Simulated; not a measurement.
# Which phonons couple to the electrons of InTe

InTe, cubic, space group Fm3̄m (No. 225); a = 6.166 Å. Computed with PBEsol: phonons by linear response on 4 × 4 × 4 wavevectors and couplings interpolated to a 16 × 16 × 16 mesh, at the computed lattice constants.

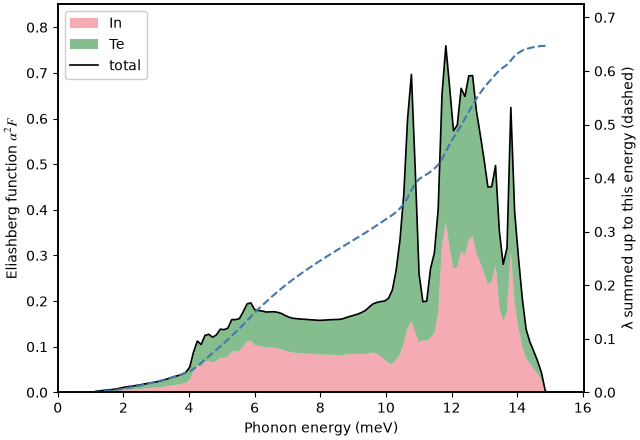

α²F counts the phonons at each energy, weighted by how strongly they scatter electrons at the Fermi level; λ is twice the integral of α²F(ω)/ω. The dashed line ends at λ = 0.65. Half of it comes from phonons under 10.0 meV, although α²F peaks at 11.8 meV: each phonon counts with one over its energy. Te accounts for 52 % of λ. The logarithmic mean of the phonon energies, weighted by the coupling, is 8.4 meV. The density of states at the Fermi level is 0.44 per eV, spin and cell. Halving the mesh of the coupling within this run changes λ by 6 %, so it is settled no better than that.

Measured cost: 15 min on 4 threads of Arm Neoverse V1, shared host (DFPT phonons and electron-phonon coupling, PBEsol, InTe, 2 atoms, k-mesh 12×12×12, cutoff 420 eV, q-mesh 4×4×4, dense mesh 16×16×16).
